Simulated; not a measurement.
# TaH+ (quartet): PBE, r2SCAN, B97M-V, PBE0, B3LYP, r2SCANh, wB97M-V, B2PLYP, RPA-PBE over vertical gaps between states, def2-TZVP

Aim: run TaH+ (quartet) with these functionals over vertical gaps between states, and hold them against the top wave-function level at the same points.

Program: an electronic-structure code, Gaussian basis. Level of theory: def2-TZVP, all electrons in the functionals, frozen cores in the correlation of double hybrids and RPA. These are calculated values, not measurements.

The runs, in order: PBE, r2SCAN, B97M-V, PBE0, B3LYP, r2SCANh, wB97M-V, B2PLYP, RPA-PBE, at charge 1, quartet; charge 1, doublet; charge 1, sextet (not every functional at every point).

11 further runs of the same task are left out: 6 for a known fault of the program, 3 that didn't finish, 2 set aside as unsound or not needed.

### Step 1. What is computed

The geometry is a PBE0/def2-TZVP stationary point (not a proven minimum). No spin-orbit coupling is included. Elements past krypton take def2 core potentials.

2 atoms, charge 1, spin multiplicity 4.

Atoms are counted from 1 here; the program's logs count them from 0.

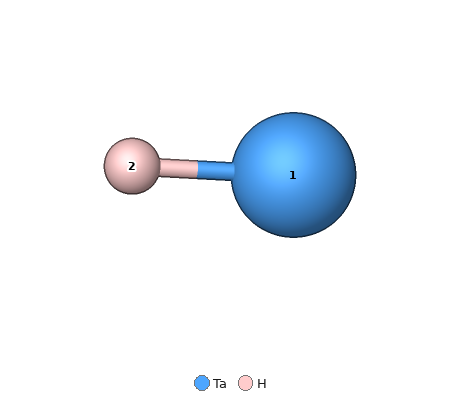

The structure; tantalum blue, hydrogen pink; atoms are numbered from 1 in the order of the file.

No dispersion term is added; B97M-V, wB97M-V hold VV10 nonlocal correlation. B3LYP takes the VWN-RPA correlation.

The geometry shown and the zero of energy belong to the point charge 1, quartet. The yardstick, FCI, and other wave-function levels (R restricted, U unrestricted, valence and pair active spaces) come from earlier runs.

### Step 2. PBE, charge 1, quartet

in.yaml reads:

```yaml
crystal:
  periodic: [false, false, false]
  atoms:
    - {symbol: Ta, position_ang: [0.000000, 0.000000, 0.000000]}
    - {symbol: H, position_ang: [0.000000, 0.000000, 1.734000]}
basis:
  gaussian: {orbitals: def2-TZVP}
total_charge: 1
magnetization: {spin_polarized: true, initial_magnetization: 3}
hamiltonian: {xc: {name: PBE}}
output: {orbitals: {seedname: orbitals}}
```

Command:

```console
$ dft run in.yaml --threads 1 --pin off --events-out ev --progress --plain --max-ram 2393MiB
```

The log of the run:

```text
Functional definition: PBE
  name "PBE"
  cite "Perdew, Burke & Ernzerhof, Phys. Rev. Lett. 77, 3865 (1996) doi:10.1103/PhysRevLett.77.3865"
  parent pbe
  parameter kappa = 0.804
  parameter beta = 0.06672455060314922
  exchange = pbe_x(kappa = kappa, mu = beta*pi^2/3)
  correlation = pbe_c(beta = beta)
381 factors; their error is unknown
mean field evaluation 1: about -1552.6346 eV, gradient 2.2e1 eV
mean field evaluation 2: about -1550.5759 eV, gradient 3.0e1 eV
mean field evaluation 4: about -1556.0294 eV, gradient 3.5e0 eV
mean field evaluation 8: about -1556.1121 eV, gradient 3.2e-2 eV
mean field evaluation 16: about -1556.2134 eV, gradient 5.7e-1 eV
mean field evaluation 32: about -1555.5296 eV, gradient 2.6e0 eV
mean field evaluation 64: about -1555.6078 eV, gradient 1.1e0 eV
mean field evaluation 96: about -1555.6127 eV, gradient 1.2e-1 eV
mean field evaluation 128: about -1555.6097 eV, gradient 8.8e-2 eV
mean field evaluation 160: about -1555.6884 eV, gradient 6.0e-1 eV
mean field -1556.30571826 eV, -57.1931802442 hartree, gradient 8.6e-6 eV, S^2 3.756422; 14 other end points of the search recorded, 0 dependent functions left out
reference -1556.30575697 eV, -57.1931816667 hartree; 8, 5 occupied and 38, 41 virtual orbitals, 381 factors
Total energy: -1556.30575697 eV, -57.1931816667 hartree
```

Wall time 11 s (1 thread of Arm Neoverse V2, shared host).

From the report: ⟨S²⟩ of the determinant 3.756 (pure quartet: 3.75).

### Step 3. PBE, charge 1, doublet

Edit in.yaml of step 2 so:

```diff
@@ -8,3 +8,3 @@
 total_charge: 1
-magnetization: {spin_polarized: true, initial_magnetization: 3}
+magnetization: {spin_polarized: true, initial_magnetization: 1}
 hamiltonian: {xc: {name: PBE}}
```

Same command.

The log of the run, shortened:

```text
Functional definition: PBE
  name "PBE"
  cite "Perdew, Burke & Ernzerhof, Phys. Rev. Lett. 77, 3865 (1996) doi:10.1103/PhysRevLett.77.3865"
  parent pbe
[...]
381 factors; their error is unknown
[...]
mean field -1555.89147617 eV, -57.1779571281 hartree, gradient 1.0e-5 eV, S^2 1.697388; 10 other end points of the search recorded, 0 dependent functions left out
reference -1555.89151085 eV, -57.1779584026 hartree; 7, 6 occupied and 39, 40 virtual orbitals, 381 factors
Total energy: -1555.89151085 eV, -57.1779584026 hartree
```

It took 12 s on 1 thread of Arm Neoverse V2, shared host.

From the report: ⟨S²⟩ of the determinant 1.697 (pure doublet: 0.75). The determinant is far from a pure spin state, so its energy mixes those of several spin states (harmless only where they are near-degenerate, as at dissociation).

From charge 1, quartet: +0.414 eV.

### Step 4. PBE, charge 1, sextet

Edit in.yaml of step 3 so:

```diff
@@ -8,3 +8,3 @@
 total_charge: 1
-magnetization: {spin_polarized: true, initial_magnetization: 1}
+magnetization: {spin_polarized: true, initial_magnetization: 5}
 hamiltonian: {xc: {name: PBE}}
```

The command is unchanged.

The log of the run:

```text
Functional definition: PBE
  name "PBE"
  cite "Perdew, Burke & Ernzerhof, Phys. Rev. Lett. 77, 3865 (1996) doi:10.1103/PhysRevLett.77.3865"
  parent pbe
  parameter kappa = 0.804
  parameter beta = 0.06672455060314922
  exchange = pbe_x(kappa = kappa, mu = beta*pi^2/3)
  correlation = pbe_c(beta = beta)
381 factors; their error is unknown
mean field evaluation 1: about -1549.0511 eV, gradient 2.5e1 eV
mean field evaluation 2: about -1548.1683 eV, gradient 3.0e1 eV
mean field evaluation 4: about -1553.3554 eV, gradient 1.0e0 eV
mean field evaluation 8: about -1553.3542 eV, gradient 6.4e-3 eV
mean field evaluation 16: about -1553.3446 eV, gradient 1.5e0 eV
mean field evaluation 32: about -1553.2970 eV, gradient 3.6e0 eV
mean field evaluation 64: about -1552.6747 eV, gradient 5.9e-1 eV
mean field evaluation 96: about -1552.2685 eV, gradient 7.4e-2 eV
mean field -1553.35420749 eV, -57.0847142240 hartree, gradient 4.2e-5 eV, S^2 8.750731; 13 other end points of the search recorded, 0 dependent functions left out
reference -1553.35425093 eV, -57.0847158203 hartree; 9, 4 occupied and 37, 42 virtual orbitals, 381 factors
Total energy: -1553.35425093 eV, -57.0847158203 hartree
```

Run time: 5.5 s. Hardware: 1 thread of Arm Neoverse V2, shared host.

From the report: ⟨S²⟩ of the determinant 8.751 (pure sextet: 8.75).

From charge 1, quartet: +2.952 eV.

### Step 5. r2SCAN, charge 1, quartet

in.yaml reads:

```yaml
crystal:
  periodic: [false, false, false]
  atoms:
    - {symbol: Ta, position_ang: [0.000000, 0.000000, 0.000000]}
    - {symbol: H, position_ang: [0.000000, 0.000000, 1.734000]}
basis:
  gaussian: {orbitals: def2-TZVP}
total_charge: 1
magnetization: {spin_polarized: true, initial_magnetization: 3}
hamiltonian: {xc: {name: r2SCAN}}
output: {forces: true}
```

The command is unchanged.

The log of the run, shortened:

```text
Functional definition: r2SCAN
  name "r2SCAN"
  cite "Furness, Kaplan, Ning, Perdew & Sun, J. Phys. Chem. Lett. 11, 8208 (2020) doi:10.1021/acs.jpclett.0c02405"
  cite "Furness, Kaplan, Ning, Perdew & Sun, J. Phys. Chem. Lett. 11, 9248 (2020) doi:10.1021/acs.jpclett.0c03077"
  parent r2scan
[...]
381 factors; their error is unknown
[...]
mean field -1556.60745237 eV, -57.2042687683 hartree, gradient 6.4e-6 eV, S^2 3.761799; 21 other end points of the search recorded, 0 dependent functions left out
[...]
reference -1556.60746603 eV, -57.2042692701 hartree; 8, 5 occupied and 38, 41 virtual orbitals, 381 factors
Total energy: -1556.60746603 eV, -57.2042692701 hartree
Atom 0 at     0.000000     0.000000     0.000000 Å, force    -0.000000    -0.000002    -0.011115 eV/Å
Atom 1 at     0.000000     0.000000     1.734000 Å, force     0.000000     0.000002     0.011115 eV/Å
Dipole moment:     0.000000     0.000002    -0.408957 e Å
```

Run time: 23 s. Hardware: 1 thread of Arm Neoverse V2, shared host.

From the report: ⟨S²⟩ of the determinant 3.762 (pure quartet: 3.75).

### Step 6. r2SCAN, charge 1, doublet

Edit in.yaml of step 5 so:

```diff
@@ -8,4 +8,3 @@
 total_charge: 1
-magnetization: {spin_polarized: true, initial_magnetization: 3}
+magnetization: {spin_polarized: true, initial_magnetization: 1}
 hamiltonian: {xc: {name: r2SCAN}}
-output: {forces: true}
```

The command is unchanged.

The log of the run, shortened:

```text
Functional definition: r2SCAN
  name "r2SCAN"
  cite "Furness, Kaplan, Ning, Perdew & Sun, J. Phys. Chem. Lett. 11, 8208 (2020) doi:10.1021/acs.jpclett.0c02405"
  cite "Furness, Kaplan, Ning, Perdew & Sun, J. Phys. Chem. Lett. 11, 9248 (2020) doi:10.1021/acs.jpclett.0c03077"
  parent r2scan
[...]
381 factors; their error is unknown
[...]
mean field -1556.10030701 eV, -57.1856315198 hartree, gradient 1.4e-5 eV, S^2 1.728542; 25 other end points of the search recorded, 0 dependent functions left out
reference -1556.10032009 eV, -57.1856320006 hartree; 7, 6 occupied and 39, 40 virtual orbitals, 381 factors
Total energy: -1556.10032009 eV, -57.1856320006 hartree
```

Wall time 47 s (1 thread of Arm Neoverse V2, shared host).

From the report: ⟨S²⟩ of the determinant 1.729 (pure doublet: 0.75). The determinant is far from a pure spin state, so its energy mixes those of several spin states (harmless only where they are near-degenerate, as at dissociation).

From charge 1, quartet: +0.507 eV.

### Step 7. r2SCAN, charge 1, sextet

Edit in.yaml of step 6 so:

```diff
@@ -8,3 +8,3 @@
 total_charge: 1
-magnetization: {spin_polarized: true, initial_magnetization: 1}
+magnetization: {spin_polarized: true, initial_magnetization: 5}
 hamiltonian: {xc: {name: r2SCAN}}
```

Same command.

The log of the run:

```text
Functional definition: r2SCAN
  name "r2SCAN"
  cite "Furness, Kaplan, Ning, Perdew & Sun, J. Phys. Chem. Lett. 11, 8208 (2020) doi:10.1021/acs.jpclett.0c02405"
  cite "Furness, Kaplan, Ning, Perdew & Sun, J. Phys. Chem. Lett. 11, 9248 (2020) doi:10.1021/acs.jpclett.0c03077"
  parent r2scan
  parameter k0 = 0.174
  parameter k1 = 0.065
  parameter a1 = 4.9479
  exchange = r2scan_x(k0 = k0, k1 = k1, a1 = a1)
  correlation = r2scan_c
381 factors; their error is unknown
mean field evaluation 1: about -1549.8011 eV, gradient 2.3e1 eV
mean field evaluation 2: about -1550.4974 eV, gradient 2.5e1 eV
mean field evaluation 4: about -1553.7739 eV, gradient 6.7e-1 eV
mean field evaluation 8: about -1553.7693 eV, gradient 9.8e-3 eV
mean field evaluation 16: about -1553.7693 eV, gradient 5.6e-5 eV
mean field evaluation 32: about -1553.0592 eV, gradient 2.5e-2 eV
mean field -1553.76931835 eV, -57.0999692669 hartree, gradient 3.7e-6 eV, S^2 8.751898; 8 other end points of the search recorded, 0 dependent functions left out
reference -1553.76933390 eV, -57.0999698381 hartree; 9, 4 occupied and 37, 42 virtual orbitals, 381 factors
Total energy: -1553.76933390 eV, -57.0999698381 hartree
```

Wall time 8 s (1 thread of Arm Neoverse V2, shared host).

From the report: ⟨S²⟩ of the determinant 8.752 (pure sextet: 8.75).

From charge 1, quartet: +2.838 eV.

### Step 8. B97M-V, charge 1, quartet

Edit in.yaml of step 7 so:

```diff
@@ -8,3 +8,3 @@
 total_charge: 1
-magnetization: {spin_polarized: true, initial_magnetization: 5}
-hamiltonian: {xc: {name: r2SCAN}}
+magnetization: {spin_polarized: true, initial_magnetization: 3}
+hamiltonian: {xc: {name: B97M-V}}
```

The command is unchanged.

The log of the run, shortened:

```text
Functional definition: B97M-V
  name "B97M-V"
  cite "Mardirossian & Head-Gordon, J. Chem. Phys. 142, 074111 (2015) doi:10.1063/1.4907719"
  cite "Becke, J. Chem. Phys. 107, 8554 (1997) doi:10.1063/1.475007"
  cite "Vydrov & Van Voorhis, J. Chem. Phys. 133, 244103 (2010) doi:10.1063/1.3521275"
  # Of w^i u^j: cxij and so on, Table III.
[...]
  gx(w, u) = cx00 + cx01*u + cx02*u^2 + (cx10 + cx11*u)*w
  gss(w, u) = css00 + css02*u^2 + css10*w + (css32*w^3 + css42*w^4)*u^2
  gos(w, u) = cos00 + cos01*u + cos03*u^3 + cos10*w + cos32*w^3*u^2
[...]
      + integral(e_c_pw_mod_opposite_spin*gos(b97_w_opposite, b97_u_opposite)) + vv10(b, c)
381 factors; their error is unknown
[...]
mean field -1555.86564615 eV, -57.1770078922 hartree, gradient 1.4e-5 eV, S^2 3.763394; 19 other end points of the search recorded, 0 dependent functions left out
reference -1555.86570331 eV, -57.1770099930 hartree; 8, 5 occupied and 38, 41 virtual orbitals, 381 factors
Total energy: -1555.86570331 eV, -57.1770099930 hartree
```

Run time: 47 s. Hardware: 1 thread of Arm Neoverse V2, shared host.

From the report: ⟨S²⟩ of the determinant 3.763 (pure quartet: 3.75).

### Step 9. B97M-V, charge 1, sextet

Edit in.yaml of step 8 so:

```diff
@@ -8,3 +8,3 @@
 total_charge: 1
-magnetization: {spin_polarized: true, initial_magnetization: 3}
+magnetization: {spin_polarized: true, initial_magnetization: 5}
 hamiltonian: {xc: {name: B97M-V}}
```

The command is unchanged.

The log of the run, shortened:

```text
Functional definition: B97M-V
  name "B97M-V"
  cite "Mardirossian & Head-Gordon, J. Chem. Phys. 142, 074111 (2015) doi:10.1063/1.4907719"
  cite "Becke, J. Chem. Phys. 107, 8554 (1997) doi:10.1063/1.475007"
  cite "Vydrov & Van Voorhis, J. Chem. Phys. 133, 244103 (2010) doi:10.1063/1.3521275"
  # Of w^i u^j: cxij and so on, Table III.
[...]
  gx(w, u) = cx00 + cx01*u + cx02*u^2 + (cx10 + cx11*u)*w
  gss(w, u) = css00 + css02*u^2 + css10*w + (css32*w^3 + css42*w^4)*u^2
  gos(w, u) = cos00 + cos01*u + cos03*u^3 + cos10*w + cos32*w^3*u^2
[...]
      + integral(e_c_pw_mod_opposite_spin*gos(b97_w_opposite, b97_u_opposite)) + vv10(b, c)
381 factors; their error is unknown
[...]
mean field -1552.70454363 eV, -57.0608395173 hartree, gradient 5.3e-6 eV, S^2 8.750986; 10 other end points of the search recorded, 0 dependent functions left out
reference -1552.70460727 eV, -57.0608418562 hartree; 9, 4 occupied and 37, 42 virtual orbitals, 381 factors
Total energy: -1552.70460727 eV, -57.0608418562 hartree
```

Wall time 23 s (1 thread of Arm Neoverse V2, shared host).

From the report: ⟨S²⟩ of the determinant 8.751 (pure sextet: 8.75).

From charge 1, quartet: +3.161 eV.

### Step 10. PBE0, charge 1, quartet

Edit in.yaml of step 9 so:

```diff
@@ -8,3 +8,4 @@
 total_charge: 1
-magnetization: {spin_polarized: true, initial_magnetization: 5}
-hamiltonian: {xc: {name: B97M-V}}
+magnetization: {spin_polarized: true, initial_magnetization: 3}
+hamiltonian: {xc: {name: PBE0}}
+output: {forces: true, orbitals: {seedname: orbitals}}
```

Same command.

The log of the run, shortened:

```text
Functional definition: PBE0
  name "PBE0"
  cite "Adamo & Barone, J. Chem. Phys. 110, 6158 (1999) doi:10.1063/1.478522"
  cite "Perdew, Burke & Ernzerhof, Phys. Rev. Lett. 77, 3865 (1996) doi:10.1103/PhysRevLett.77.3865"
  parent pbe
[...]
427 factors; integrals over basis functions are off by at most 8.5e-4 eV
[...]
mean field -1555.44699824 eV, -57.1616228653 hartree, gradient 4.2e-6 eV, S^2 3.759238; 9 other end points of the search recorded, 0 dependent functions left out
[...]
reference -1555.44702730 eV, -57.1616239333 hartree; 8, 5 occupied and 38, 41 virtual orbitals, 427 factors
Total energy: -1555.44702730 eV, -57.1616239333 hartree
Atom 0 at     0.000000     0.000000     0.000000 Å, force    -0.000001    -0.000001     0.000790 eV/Å
Atom 1 at     0.000000     0.000000     1.734000 Å, force     0.000001     0.000001    -0.000790 eV/Å
Dipole moment:    -0.000002     0.000000    -0.412560 e Å
```

It took 5.5 s on 1 thread of Arm Neoverse V2, shared host.

From the report: ⟨S²⟩ of the determinant 3.759 (pure quartet: 3.75).

### Step 11. PBE0, charge 1, doublet

Edit in.yaml of step 10 so:

```diff
@@ -8,4 +8,4 @@
 total_charge: 1
-magnetization: {spin_polarized: true, initial_magnetization: 3}
+magnetization: {spin_polarized: true, initial_magnetization: 1}
 hamiltonian: {xc: {name: PBE0}}
-output: {forces: true, orbitals: {seedname: orbitals}}
+output: {orbitals: {seedname: orbitals}}
```

The command is unchanged.

The log of the run, shortened:

```text
Functional definition: PBE0
  name "PBE0"
  cite "Adamo & Barone, J. Chem. Phys. 110, 6158 (1999) doi:10.1063/1.478522"
  cite "Perdew, Burke & Ernzerhof, Phys. Rev. Lett. 77, 3865 (1996) doi:10.1103/PhysRevLett.77.3865"
  parent pbe
[...]
452 factors; their error is unknown
[...]
mean field -1554.96978032 eV, -57.1440854302 hartree, gradient 1.2e-5 eV, S^2 1.715789; 11 other end points of the search recorded, 0 dependent functions left out
reference -1554.96980614 eV, -57.1440863792 hartree; 7, 6 occupied and 39, 40 virtual orbitals, 452 factors
Total energy: -1554.96980614 eV, -57.1440863792 hartree
```

It took 14 s on 1 thread of Arm Neoverse V2, shared host.

From the report: ⟨S²⟩ of the determinant 1.716 (pure doublet: 0.75). The determinant is far from a pure spin state, so its energy mixes those of several spin states (harmless only where they are near-degenerate, as at dissociation).

From charge 1, quartet: +0.477 eV.

### Step 12. PBE0, charge 1, sextet

Edit in.yaml of step 11 so:

```diff
@@ -8,3 +8,3 @@
 total_charge: 1
-magnetization: {spin_polarized: true, initial_magnetization: 1}
+magnetization: {spin_polarized: true, initial_magnetization: 5}
 hamiltonian: {xc: {name: PBE0}}
```

Same command.

The log of the run:

```text
Functional definition: PBE0
  name "PBE0"
  cite "Adamo & Barone, J. Chem. Phys. 110, 6158 (1999) doi:10.1063/1.478522"
  cite "Perdew, Burke & Ernzerhof, Phys. Rev. Lett. 77, 3865 (1996) doi:10.1103/PhysRevLett.77.3865"
  parent pbe
  parameter a = 0.25
  parameter kappa = 0.804
  parameter beta = 0.06672455060314922
  exchange = (1 - a)*pbe_x(kappa = kappa, mu = beta*pi^2/3) + a*exact_x
  correlation = pbe_c(beta = beta)
452 factors; their error is unknown
mean field evaluation 1: about -1551.0953 eV, gradient 1.7e1 eV
mean field evaluation 2: about -1551.8938 eV, gradient 1.2e1 eV
mean field evaluation 4: about -1552.5804 eV, gradient 2.0e-1 eV
mean field evaluation 8: about -1552.5817 eV, gradient 3.8e-3 eV
mean field evaluation 16: about -1552.1831 eV, gradient 3.0e0 eV
mean field -1552.58169712 eV, -57.0563249914 hartree, gradient 7.1e-6 eV, S^2 8.751357; 2 other end points of the search recorded, 0 dependent functions left out
reference -1552.58172986 eV, -57.0563261945 hartree; 9, 4 occupied and 37, 42 virtual orbitals, 452 factors
Total energy: -1552.58172986 eV, -57.0563261945 hartree
```

It took 1.1 s on 1 thread of Arm Neoverse V2, shared host.

From the report: ⟨S²⟩ of the determinant 8.751 (pure sextet: 8.75).

From charge 1, quartet: +2.865 eV.

### Step 13. B3LYP, charge 1, quartet

in.yaml reads:

```yaml
crystal:
  periodic: [false, false, false]
  atoms:
    - {symbol: Ta, position_ang: [0.000000, 0.000000, 0.000000]}
    - {symbol: H, position_ang: [0.000000, 0.000000, 1.734000]}
basis:
  gaussian: {orbitals: def2-TZVP}
total_charge: 1
magnetization: {spin_polarized: true, initial_magnetization: 3}
hamiltonian: {xc: {name: B3LYP}}
```

The command is unchanged.

The log of the run, shortened:

```text
Functional definition: B3LYP
  name "B3LYP"
  cite "Stephens, Devlin, Chabalowski & Frisch, J. Phys. Chem. 98, 11623 (1994) doi:10.1021/j100096a001"
  cite "Becke, Phys. Rev. A 38, 3098 (1988) doi:10.1103/PhysRevA.38.3098"
  cite "Lee, Yang & Parr, Phys. Rev. B 37, 785 (1988) doi:10.1103/PhysRevB.37.785"
  cite "Vosko, Wilk & Nusair, Can. J. Phys. 58, 1200 (1980) doi:10.1139/p80-159"
[...]
418 factors; their error is unknown
[...]
mean field -1556.37056766 eV, -57.1955634158 hartree, gradient 1.5e-5 eV, S^2 3.755364; 11 other end points of the search recorded, 0 dependent functions left out
reference -1556.37075070 eV, -57.1955701422 hartree; 8, 5 occupied and 38, 41 virtual orbitals, 418 factors
Total energy: -1556.37075070 eV, -57.1955701422 hartree
```

Run time: 8 s. Hardware: 1 thread of Arm Neoverse V2, shared host.

From the report: ⟨S²⟩ of the determinant 3.755 (pure quartet: 3.75).

### Step 14. B3LYP, charge 1, doublet

Edit in.yaml of step 13 so:

```diff
@@ -8,3 +8,3 @@
 total_charge: 1
-magnetization: {spin_polarized: true, initial_magnetization: 3}
+magnetization: {spin_polarized: true, initial_magnetization: 1}
 hamiltonian: {xc: {name: B3LYP}}
```

Launched as before.

The log of the run, shortened:

```text
Functional definition: B3LYP
  name "B3LYP"
  cite "Stephens, Devlin, Chabalowski & Frisch, J. Phys. Chem. 98, 11623 (1994) doi:10.1021/j100096a001"
  cite "Becke, Phys. Rev. A 38, 3098 (1988) doi:10.1103/PhysRevA.38.3098"
  cite "Lee, Yang & Parr, Phys. Rev. B 37, 785 (1988) doi:10.1103/PhysRevB.37.785"
  cite "Vosko, Wilk & Nusair, Can. J. Phys. 58, 1200 (1980) doi:10.1139/p80-159"
[...]
418 factors; their error is unknown
[...]
mean field -1556.02005006 eV, -57.1826821313 hartree, gradient 1.4e-5 eV, S^2 1.688519; 13 other end points of the search recorded, 0 dependent functions left out
reference -1556.02023106 eV, -57.1826887831 hartree; 7, 6 occupied and 39, 40 virtual orbitals, 418 factors
Total energy: -1556.02023106 eV, -57.1826887831 hartree
```

Run time: 14 s. Hardware: 1 thread of Arm Neoverse V2, shared host.

From the report: ⟨S²⟩ of the determinant 1.689 (pure doublet: 0.75). The determinant is far from a pure spin state, so its energy mixes those of several spin states (harmless only where they are near-degenerate, as at dissociation).

From charge 1, quartet: +0.351 eV.

### Step 15. B3LYP, charge 1, sextet

Edit in.yaml of step 14 so:

```diff
@@ -8,3 +8,3 @@
 total_charge: 1
-magnetization: {spin_polarized: true, initial_magnetization: 1}
+magnetization: {spin_polarized: true, initial_magnetization: 5}
 hamiltonian: {xc: {name: B3LYP}}
```

Launched as before.

The log of the run, shortened:

```text
Functional definition: B3LYP
  name "B3LYP"
  cite "Stephens, Devlin, Chabalowski & Frisch, J. Phys. Chem. 98, 11623 (1994) doi:10.1021/j100096a001"
  cite "Becke, Phys. Rev. A 38, 3098 (1988) doi:10.1103/PhysRevA.38.3098"
  cite "Lee, Yang & Parr, Phys. Rev. B 37, 785 (1988) doi:10.1103/PhysRevB.37.785"
  cite "Vosko, Wilk & Nusair, Can. J. Phys. 58, 1200 (1980) doi:10.1139/p80-159"
[...]
418 factors; their error is unknown
[...]
mean field -1553.11086693 eV, -57.0757716233 hartree, gradient 3.6e-5 eV, S^2 8.750688; 2 other end points of the search recorded, 0 dependent functions left out
reference -1553.11106084 eV, -57.0757787492 hartree; 9, 4 occupied and 37, 42 virtual orbitals, 418 factors
Total energy: -1553.11106084 eV, -57.0757787492 hartree
```

Wall time 1.2 s (1 thread of Arm Neoverse V2, shared host).

From the report: ⟨S²⟩ of the determinant 8.751 (pure sextet: 8.75).

From charge 1, quartet: +3.260 eV.

(Continued in part 2 of 2.)
